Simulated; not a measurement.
**CF6Sn: one molecule under many settings**

How do the results and run time of CF6Sn respond when the settings are drawn wide?

The runs use an electronic-structure code, Gaussian basis; the settings change from run to run.

### Step 1. The molecule

An earlier PBE0-D4 in a triple-zeta def2 set relaxation fixed the geometry. Sn takes a core potential in def2 sets; no spin-orbit term is included.

SMILES `F[C](F)(F)[Sn]([F])([F])[F]`, 8 atoms, charge 0, spin multiplicity 1.

Atoms are counted from 1 here; the program's logs count them from 0.

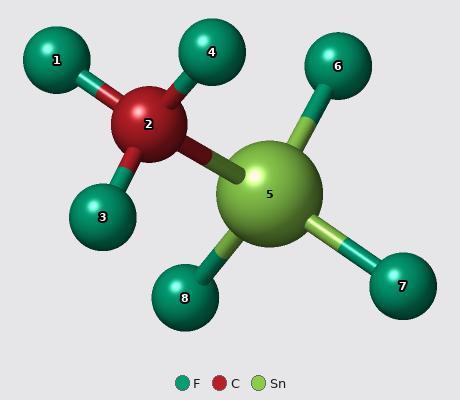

The geometry (fluorine teal, carbon red, tin green); atoms are numbered from 1 in the order of the file.

### Step 2. SPW92/def2-TZVP

This run has coordinates scaled by 0.92.

Input file in.yaml:

```yaml
crystal:
  periodic: [false, false, false]
  atoms:
    - {symbol: F, position_ang: [0.879348, -0.922860, 1.426797]}
    - {symbol: C, position_ang: [0.884483, -0.632098, 0.239221]}
    - {symbol: F, position_ang: [0.865825, -1.665153, -0.414505]}
    - {symbol: F, position_ang: [1.920354, -0.032340, -0.010163]}
    - {symbol: Sn, position_ang: [-0.722737, 0.518133, -0.212556]}
    - {symbol: F, position_ang: [-0.749097, 2.002315, 0.691063]}
    - {symbol: F, position_ang: [-0.766222, 0.965030, -1.891356]}
    - {symbol: F, position_ang: [-2.227224, -0.285466, 0.120164]}
basis:
  gaussian: {orbitals: def2-TZVP}
hamiltonian: {xc: {name: SPW92}}
output: {forces: true}
```

Started as:

```
dft run in.yaml --threads 4 --pin off --events-out ev --progress --plain --max-ram 11315MiB
```

The program printed:

```text
Functional definition: SPW92
  name "SPW92"
  cite "Dirac, Proc. Camb. Phil. Soc. 26, 376 (1930) doi:10.1017/S0305004100016108"
  cite "Slater, Phys. Rev. 81, 385 (1951) doi:10.1103/PhysRev.81.385"
  cite "Perdew & Wang, Phys. Rev. B 45, 13244 (1992) doi:10.1103/PhysRevB.45.13244"
  exchange = slater_x
  correlation = pw_c
1504 factors; their error is unknown
mean field evaluation 1: about -23048.1716 eV, gradient 7.7e1 eV
mean field evaluation 2: about -23022.5702 eV, gradient 1.6e2 eV
mean field evaluation 4: about -23055.9707 eV, gradient 5.6e0 eV
mean field evaluation 8: about -23056.0277 eV, gradient 2.4e-1 eV
mean field evaluation 16: about -23056.0132 eV, gradient 1.7e-3 eV
mean field -23056.01320009 eV, -847.2928571763 hartree, gradient 2.3e-5 eV, S^2 0.000000; 0 other end points of the search recorded, 0 dependent functions left out
the calculation of the forces begins
reference -23056.01324691 eV, -847.2928588970 hartree; 41, 41 occupied and 226, 226 virtual orbitals, 1504 factors
Total energy: -23056.01324691 eV, -847.2928588970 hartree
Atom 0 at     0.879348    -0.922860     1.426797 Å, force    -0.272038    -1.762980     7.829338 eV/Å
Atom 1 at     0.884483    -0.632098     0.239221 Å, force    -3.162909     2.262536    -0.889245 eV/Å
Atom 2 at     0.865825    -1.665153    -0.414505 Å, force    -0.361782    -6.698368    -4.413220 eV/Å
Atom 3 at     1.920354    -0.032340    -0.010163 Å, force     6.649295     4.157642    -1.724857 eV/Å
Atom 4 at    -0.722737     0.518133    -0.212556 Å, force     3.331781    -2.388447     0.935503 eV/Å
Atom 5 at    -0.749097     2.002315     0.691063 Å, force    -0.226034     5.557637     3.291169 eV/Å
Atom 6 at    -0.766222     0.965030    -1.891356 Å, force    -0.288635     1.738933    -6.218630 eV/Å
Atom 7 at    -2.227224    -0.285466     0.120164 Å, force    -5.669679    -2.866952     1.189942 eV/Å
Dipole moment:     0.320451    -0.229634     0.090051 e Å
```

Wall time 1.8 s (4 threads of Arm Neoverse V2, shared host); peak memory 0.37 GiB.

Largest force 8.030 eV/Å, dipole 1.94 D.

### Step 3. PBE-QIDH/def2-TZVPD

Input file in.yaml:

```yaml
crystal:
  periodic: [false, false, false]
  atoms:
    - {symbol: F, position_ang: [0.955813, -1.003109, 1.550866]}
    - {symbol: C, position_ang: [0.961394, -0.687064, 0.260023]}
    - {symbol: F, position_ang: [0.941114, -1.809949, -0.450549]}
    - {symbol: F, position_ang: [2.087341, -0.035153, -0.011047]}
    - {symbol: Sn, position_ang: [-0.785583, 0.563188, -0.231039]}
    - {symbol: F, position_ang: [-0.814235, 2.176429, 0.751155]}
    - {symbol: F, position_ang: [-0.832850, 1.048945, -2.055822]}
    - {symbol: F, position_ang: [-2.420895, -0.310289, 0.130613]}
basis:
  gaussian: {orbitals: def2-TZVPD}
hamiltonian: {xc: {name: PBE-QIDH}}
```

The command is unchanged.

The program printed:

```text
Functional definition: PBE-QIDH
  name "PBE-QIDH"
  cite "Brémond, Sancho-García, Pérez-Jiménez & Adamo, J. Chem. Phys. 141, 031101 (2014) doi:10.1063/1.4890314"
  cite "Perdew, Burke & Ernzerhof, Phys. Rev. Lett. 77, 3865 (1996) doi:10.1103/PhysRevLett.77.3865"
  parameter a = 3^(-1/3)
  parameter c = 1/3
  exchange = (1 - a)*pbe_x + a*exact_x
  correlation = (1 - c)*pbe_c + c*(mp2_os + mp2_ss)
2308 factors; integrals over basis functions are off by at most 1.2e-3 eV
mean field evaluation 1: about -23128.6759 eV, gradient 6.8e1 eV
mean field evaluation 2: about -23128.7966 eV, gradient 6.8e1 eV
mean field evaluation 4: about -23136.0917 eV, gradient 2.8e0 eV
mean field evaluation 8: about -23136.1358 eV, gradient 5.8e-1 eV
mean field evaluation 16: about -23136.1363 eV, gradient 1.4e-4 eV
mean field -23136.13629303 eV, -850.2373265324 hartree, gradient 4.7e-6 eV, S^2 0.000000; 0 other end points of the search recorded, 0 dependent functions left out
11 core orbitals not correlated: weight in the atoms' cores, before any rotation towards them, 1.000 or more for the frozen orbitals, at most 0.000 for the correlated occupied ones
reference -23136.13631682 eV, -850.2373274065 hartree; 30, 30 occupied and 292, 292 virtual orbitals, 2308 factors
second order -59.83964229 eV of doubles, -0.00000000 eV of singles
Total energy: -23156.08286425 eV, -850.9703495043 hartree
```

Wall time 13 s (4 threads of Arm Neoverse V2, shared host); peak memory 1.5 GiB.

### Step 4. BLYP/STO-3G

Edit in.yaml of step 3 so:

```diff
@@ -12,3 +12,4 @@
 basis:
-  gaussian: {orbitals: def2-TZVPD}
-hamiltonian: {xc: {name: PBE-QIDH}}
+  gaussian: {orbitals: STO-3G}
+hamiltonian: {xc: {name: BLYP}}
+output: {forces: true}
```

The command is unchanged.

The program printed:

```text
Functional definition: BLYP
  name "BLYP"
  cite "Becke, Phys. Rev. A 38, 3098 (1988) doi:10.1103/PhysRevA.38.3098"
  cite "Lee, Yang & Parr, Phys. Rev. B 37, 785 (1988) doi:10.1103/PhysRevB.37.785"
  parameter beta = 0.0042
  parameter a = 0.04918
  parameter b = 0.132
  parameter c = 0.2533
  parameter d = 0.349
  exchange = b88_x(beta = beta)
  correlation = lyp_c(a = a, b = b, c = c, d = d)
888 factors; integrals over basis functions are off by at most 3.7e-5 eV
mean field evaluation 1: about -179399.9952 eV, gradient 3.2e1 eV
mean field evaluation 2: about -179382.9301 eV, gradient 7.9e1 eV
mean field evaluation 4: about -179404.0854 eV, gradient 3.1e0 eV
mean field evaluation 8: about -179404.0073 eV, gradient 1.9e-1 eV
mean field evaluation 16: about -179404.0075 eV, gradient 3.5e-5 eV
mean field -179404.00746843 eV, -6592.9756700609 hartree, gradient 3.7e-5 eV, S^2 0.000000; 0 other end points of the search recorded, 0 dependent functions left out
the calculation of the forces begins
reference -179404.00765608 eV, -6592.9756769568 hartree; 55, 55 occupied and 7, 7 virtual orbitals, 888 factors
Total energy: -179404.00765608 eV, -6592.9756769568 hartree
Atom 0 at     0.955813    -1.003109     1.550866 Å, force     0.133302    -1.474233     5.605642 eV/Å
Atom 1 at     0.961394    -0.687064     0.260023 Å, force    -3.919132     2.803724    -1.101873 eV/Å
Atom 2 at     0.941114    -1.809949    -0.450549 Å, force     0.070194    -4.950180    -3.016849 eV/Å
Atom 3 at     2.087341    -0.035153    -0.011047 Å, force     5.008123     2.695845    -1.123503 eV/Å
Atom 4 at    -0.785583     0.563188    -0.231039 Å, force    -0.228102     0.162762    -0.064281 eV/Å
Atom 5 at    -0.814235     2.176429     0.751155 Å, force    -0.132923     0.746715     0.367678 eV/Å
Atom 6 at    -0.832850     1.048945    -2.055822 Å, force    -0.140856     0.285820    -0.780709 eV/Å
Atom 7 at    -2.420895    -0.310289     0.130613 Å, force    -0.790606    -0.270454     0.113895 eV/Å
Dipole moment:     0.051574    -0.037087     0.014481 e Å
```

It took 0.9 s on 4 threads of Arm Neoverse V2, shared host.

Largest force 5.798 eV/Å, dipole 0.31 D.

### Step 5. HSE06/def2-mTZVPP

Set apart from the defaults: a point charge of -1.00 e beside it, D3(BJ) dispersion, high accuracy.

Edit in.yaml of step 4 so:

```diff
@@ -12,4 +12,4 @@
 basis:
-  gaussian: {orbitals: STO-3G}
-hamiltonian: {xc: {name: BLYP}}
-output: {forces: true}
+  gaussian: {orbitals: def2-mTZVPP, point_charges: [{charge: -1.00, position_ang: [4.624, 0.232, 0.838]}]}
+hamiltonian: {xc: {name: HSE06}, dispersion: d3bj}
+accuracy: high
```

Launched as before.

The program printed:

```text
Functional definition: HSE06
  name "HSE06"
  cite "Heyd, Scuseria & Ernzerhof, J. Chem. Phys. 118, 8207 (2003) doi:10.1063/1.1564060"
  cite "Krukau, Vydrov, Izmaylov & Scuseria, J. Chem. Phys. 125, 224106 (2006) doi:10.1063/1.2404663"
  cite "Heyd & Scuseria, J. Chem. Phys. 120, 7274 (2004) doi:10.1063/1.1668634"
  cite "Ernzerhof & Perdew, J. Chem. Phys. 109, 3313 (1998) doi:10.1063/1.476928"
  cite "Perdew, Burke & Ernzerhof, Phys. Rev. Lett. 77, 3865 (1996) doi:10.1103/PhysRevLett.77.3865"
  parent pbe
  parameter a = 0.25
  parameter omega = 0.11/bohr
  # The whole range is PBE's own exchange, as in plane waves. The composition of these papers is wPBEh.
  exchange = pbe_x - a*pbe_x_sr(omega) + a*exact_x_sr(omega)
  correlation = pbe_c
3991 factors; integrals over basis functions are off by at most 2.5e-8 eV
126 factors; integrals over basis functions are off by at most 1.4e-9 eV
mean field evaluation 1: about -23154.5894 eV, gradient 7.3e1 eV
mean field evaluation 2: about -23131.8232 eV, gradient 1.4e2 eV
mean field evaluation 4: about -23161.9670 eV, gradient 5.2e0 eV
mean field evaluation 8: about -23162.2293 eV, gradient 3.8e-1 eV
mean field evaluation 16: about -23162.2295 eV, gradient 1.1e-4 eV
mean field -23162.22948970 eV, -851.1962338233 hartree, gradient 5.1e-8 eV, S^2 0.000000; 0 other end points of the search recorded, 0 dependent functions left out
reference -23162.22949518 eV, -851.1962340248 hartree; 41, 41 occupied and 158, 158 virtual orbitals, 3991 factors
Total energy: -23162.33631052 eV, -851.2001594161 hartree
```

Run time: 9.5 s. Hardware: 4 threads of Arm Neoverse V2, shared host; peak memory 1.4 GiB.

### Step 6. CAM-B3LYP/def2-TZVPP

Options: multiplicity 3, coordinates scaled by 1.25.

Input file in.yaml:

```yaml
crystal:
  periodic: [false, false, false]
  atoms:
    - {symbol: F, position_ang: [1.194766, -1.253886, 1.938583]}
    - {symbol: C, position_ang: [1.201743, -0.858829, 0.325028]}
    - {symbol: F, position_ang: [1.176393, -2.262436, -0.563187]}
    - {symbol: F, position_ang: [2.609177, -0.043941, -0.013808]}
    - {symbol: Sn, position_ang: [-0.981979, 0.703985, -0.288799]}
    - {symbol: F, position_ang: [-1.017794, 2.720536, 0.938944]}
    - {symbol: F, position_ang: [-1.041063, 1.311182, -2.569777]}
    - {symbol: F, position_ang: [-3.026119, -0.387861, 0.163266]}
basis:
  gaussian: {orbitals: def2-TZVPP}
magnetization: {spin_polarized: true, initial_magnetization: 2}
hamiltonian: {xc: {name: CAM-B3LYP}}
```

The command is unchanged.

The program printed:

```text
Functional definition: CAM-B3LYP
  name "CAM-B3LYP"
  cite "Yanai, Tew & Handy, Chem. Phys. Lett. 393, 51 (2004) doi:10.1016/j.cplett.2004.06.011"
  cite "Iikura, Tsuneda, Yanai & Hirao, J. Chem. Phys. 115, 3540 (2001) doi:10.1063/1.1383587"
  cite "Becke, Phys. Rev. A 38, 3098 (1988) doi:10.1103/PhysRevA.38.3098"
  cite "Lee, Yang & Parr, Phys. Rev. B 37, 785 (1988) doi:10.1103/PhysRevB.37.785"
  cite "Vosko, Wilk & Nusair, Can. J. Phys. 58, 1200 (1980) doi:10.1139/p80-159"
  parameter alpha = 0.19
  parameter beta = 0.46
  parameter omega = 0.33/bohr
  parameter ac = 0.81
  # Exact exchange under (alpha + beta erf(omega r))/r, Becke's under what is left of 1/r.
  exchange = (1 - alpha - beta)*b88_x + beta*b88_x_sr(omega) + alpha*exact_x + beta*exact_x_lr(omega)
  correlation = (1 - ac)*vwn5_c + ac*lyp_c
1548 factors; their error is unknown
288 factors; integrals over basis functions are off by at most 1.1e-5 eV
mean field evaluation 1: about -23147.5587 eV, gradient 6.4e1 eV
mean field evaluation 2: about -22858.4126 eV, gradient 2.5e2 eV
mean field evaluation 4: about -23163.0308 eV, gradient 1.8e1 eV
mean field evaluation 8: about -23164.0340 eV, gradient 5.3e-1 eV
mean field evaluation 16: about -23164.1631 eV, gradient 4.0e-2 eV
mean field evaluation 32: about -23164.1632 eV, gradient 2.9e-4 eV
mean field evaluation 64: about -23164.1286 eV, gradient 2.5e0 eV
mean field -23164.16317353 eV, -851.2672953934 hartree, gradient 1.7e-5 eV, S^2 2.055769; 6 other end points of the search recorded, 0 dependent functions left out
reference -23164.16330627 eV, -851.2673002717 hartree; 42, 40 occupied and 225, 227 virtual orbitals, 1548 factors
Total energy: -23164.16330627 eV, -851.2673002717 hartree
```

Run time: 37 s. Hardware: 4 threads of Arm Neoverse V2, shared host; peak memory 1.7 GiB.

⟨S²⟩ 2.056.

(Continued in part 2 of 2.)
